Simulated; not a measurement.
**Single-point calculation, with input and output: Al**

The run: single-point calculation of Al (Im-3m, 1 atom in the cell). Method and program: DFT PBE, scalar-relativistic, plane waves, PAW, PAW set soft_1, no spin polarisation.

The structure derives from a Materials Project entry. Figures and captions count atoms from 1; the log counts them from 0 in places.

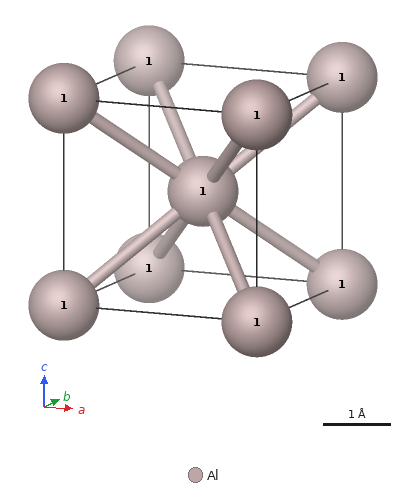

**Figure 1.** The input geometry (ball-and-stick view of the cell 2 times as large as that of the calculation, set on its symmetry axes, seen slightly off an axis; atoms are numbered from 1 in the order of the input). An atom can appear more than once, as a periodic image.

**Summary**

| quantity | value |
| --- | --- |
| outcome | converged |
| space group (tolerance 0.01 Å) | Im-3m (229) |
| electrons treated | 3 |
| free energy | −537.3607 eV |
| Fermi energy | 8.327 eV |
| gap on the k-point mesh | none (metallic) |
| pressure | 4.14 GPa |
| largest force (length of the vector) | under 0.001 eV/Å |
| hardware | 2 threads of Arm Neoverse N1, 98 GiB of memory available, shared host |
| peak memory | 0.23 GiB |

**Input file**
```yaml
crystal:
  lattice:
    - [-1.59121869, 1.59121869, 1.59121869]
    - [1.59121869, -1.59121869, 1.59121869]
    - [1.59121869, 1.59121869, -1.59121869]
  atoms:
    - { symbol: Al, position: [0.0, 0.0, 0.0] }
basis:
  ecutwfc: 420
kpoints:
  mp_grid: { grid: [8, 8, 8] }
hamiltonian:
  xc: pbe
  pseudopotentials: { kind: paw, paw: { folder: soft_1 } }
scf:
  occupations: { method: gaussian, width: 0.1 }
output:
  forces: true
  stress: true
  eigenvalues: true
```

Launched with:
```bash
dft run input.yaml --threads 2 --pin off --max-ram 4096MiB --backend cpu --events-out ev --progress --plain --runs-dir out
```

**Output**
```
Engine: dft, aarch64-unknown-linux-gnu
Pseudopotentials: kind: paw
Pseudopotential: Al, paw, valence charge 3, recommended cutoff 420 eV (normal), [file]
Functional definition: PBE
  parameter kappa = 0.804
  parameter beta = 0.06672455060314922
  exchange = pbe_x(kappa = kappa, mu = beta*pi^2/3)
  correlation = pbe_c(beta = beta)
Crystal: 1 atoms, lattice volume = 16.116 Å³
Basis set: ecut = 420 eV, 321 PW (Γ), exchange–correlation on 40×40×40 points (8 copies of the dense FFT grid, shifted against one another)
Bands: 6, of which v1, the nominal top of the filled ones, is band 2 counted from 1 (1 counted from 0)
Symmetry: 48 space group operations
Space group: Im-3m (ITA 229), of the structure as read, at distance tolerance 2.5e-5 Å
k-points: 29 of 512
Non-local potential: Al, projectors of the file, l = 0: 2, l = 1: 2, l = 2: 1
PAW form: soft (Blöchl's): semilocal exchange-correlation on the pseudo side does not see the compensation charge
PAW one-centre angular grid: Al, 110 points (default); XC on 64 Gauss nodes
Initial density: superposition of atomic densities (chi_scale 0.1, normalization cell)
Initial wavefunctions: pseudopotential atomic-orbital guess
Functional: x = pbe(κ = 0.804, μ = 0.2195149727645171), c = pbe(β = 0.06672455060314922)
SCF iter   1: F=—  HF=-537.396521 eV  |F-HF|=—  |Δ(HF+E_count)|=         —  Δρ=2.16e-2  dr2=8.40e-2  ethr=3.10e-3  ⟨swp⟩=4.3  Hψ=1494  notcnv=0
preconditioner: auto → none  [metal: Δε(μ)=0.019 eV  Ē_g=13.439 eV  σ=0.100 eV  W_gap=0.11  n_scr=0 (ndim 8)  ℏωp=16.0 eV  f_vac=0.000  D(μ)=1.38/eV (n_scr^D=12)]
SCF iter   2: F=—  HF=-537.372215 eV  |F-HF|=—  |Δ(HF+E_count)|=   2.43e-2  Δρ=1.03e-2  dr2=1.91e-2  ethr=2.80e-3  ⟨swp⟩=1.7  Hψ=445  notcnv=0  defer=10
SCF iter   3: F=—  HF=-537.360698 eV  |F-HF|=—  |Δ(HF+E_count)|=   1.15e-2  Δρ=2.67e-4  dr2=9.98e-6  ethr=6.36e-4  ⟨swp⟩=1.2  Hψ=175  notcnv=0  defer=13
SCF iter   4: F=—  HF=-537.360693 eV  |F-HF|=—  |Δ(HF+E_count)|=   5.20e-6  Δρ=3.24e-5  dr2=1.33e-7  ethr=3.33e-7  ⟨swp⟩=2.2  Hψ=214  notcnv=0  defer=13
SCF iter   5: F=-537.360693 eV  HF=-537.360693 eV  |F-HF|=2.69e-10  |Δ(HF+E_count)|=   5.09e-8  Δρ=3.11e-6  dr2=8.29e-10  ethr=3.33e-9  ⟨swp⟩=5.3  Hψ=875  notcnv=0
SCF 1 converged in 5 iterations: F = -537.360693 eV  dr2 = 8.29e-10
  greatest PAW one-centre occupation: 0.462 electrons in one spin orbital (limit 2), on the Al atom at site 0 (counted from 0), in its partial waves of l = 0
```

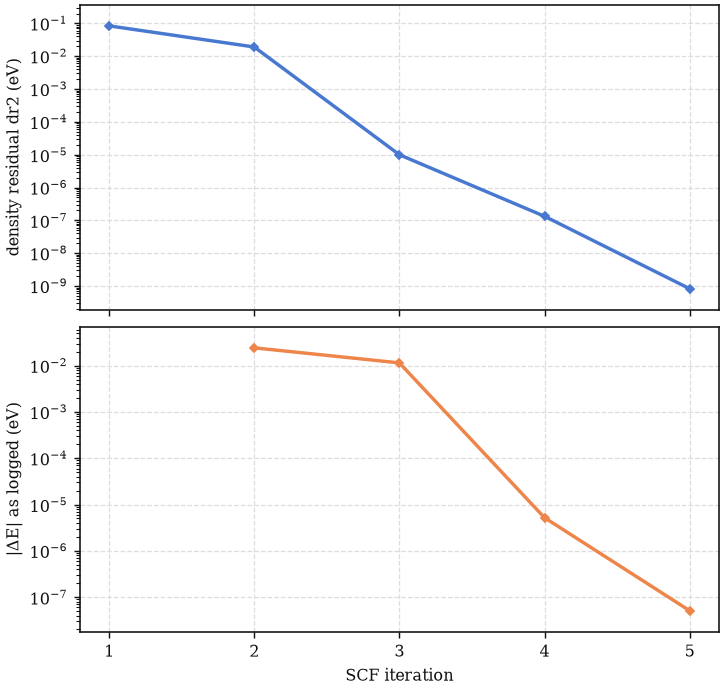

**Figure 2.** Convergence of the self-consistent field: density residual dr2 and size of the energy change against the SCF iteration. The residual falls at every step.

```
SCF converged after 5 iterations
Free energy (F): -537.360693 eV
Harris-Foulkes:  -537.360693 eV  (|F-HF|=2.69e-10)
Internal energy: -537.354589 eV  (E = F + TS)
E sigma→0 (E₀):  -537.357641 eV
Entropy (-TS):   -0.006104 eV (-6.104 meV/atom)
Fermi energy:    8.327122 eV
--- Per-component energies (eV) ---
  E_band       = 11.210103
  E_kinetic    = 22.830631
  E_local      = 10.926235  (includes V_loc(G=0)·N_el)
  E_nonlocal   = 10.212492
  E_hartree    = 0.065716
  E_xc         = -37.830427
  E_vxc        = -29.342410  (∫ρ·V_xc dr)
  E_paw        = -469.459890  (= ΣΔE_a)
  E_vpaw       = -3.548285  (= ΣTr[D̂ρ^β])
  E_aug_tail   = -0.000002  (compensation charges beyond the density's cutoff)
  E_ewald      = -74.099344
  E_smearing   = -0.006104  (= −TS)
  E_closure    = -0.000000  (closes the sum)
  Σ components = -537.360693   (vs F -537.360693, Δ=0.00e0)
--- Forces (eV/Å), atoms counted from 1 ---
  atom   1  Al    -0.00000000     0.00000000    -0.00000000
  max |Σ_I F_I| component: 1.59e-32 eV/Å
--- Stress (GPa, compression-positive) ---
        4.142653       0.000000      -0.000000
        0.000000       4.142653      -0.000000
        0.000000       0.000000       4.142653
  P = ⅓ Tr σ = 4.1427 GPa (41.427 kbar)
--- Band table (eV; the first three rows and the last of 29) ---
  k-point 0: bands = ["-3.1025", "21.4788", "21.4788", "21.4788", "23.2403", "23.2403"]
  k-point 1: bands = ["-2.6467", "17.6858", "19.6814", "20.0647", "21.7091", "22.7477"]
  k-point 2: bands = ["-1.2882", "12.5363", "17.9400", "18.1440", "19.8809", "21.2181"]
  k-point 28: bands = ["10.0960", "10.0960", "10.0960", "11.1099", "11.1099", "14.0661"]
```

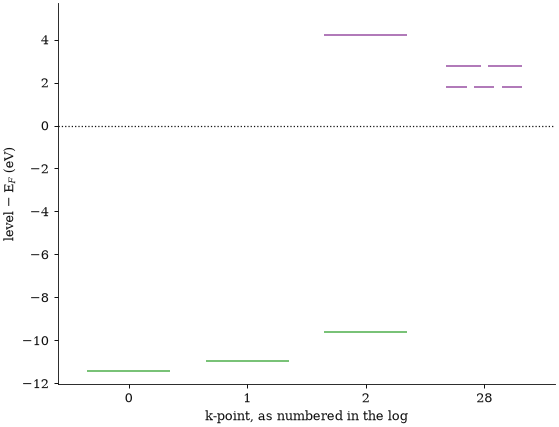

**Figure 3.** Kohn–Sham levels near the Fermi level (dotted) at the few k-points that the log prints; levels within 0.02 eV of each other stand side by side. The system is metallic on the full mesh.
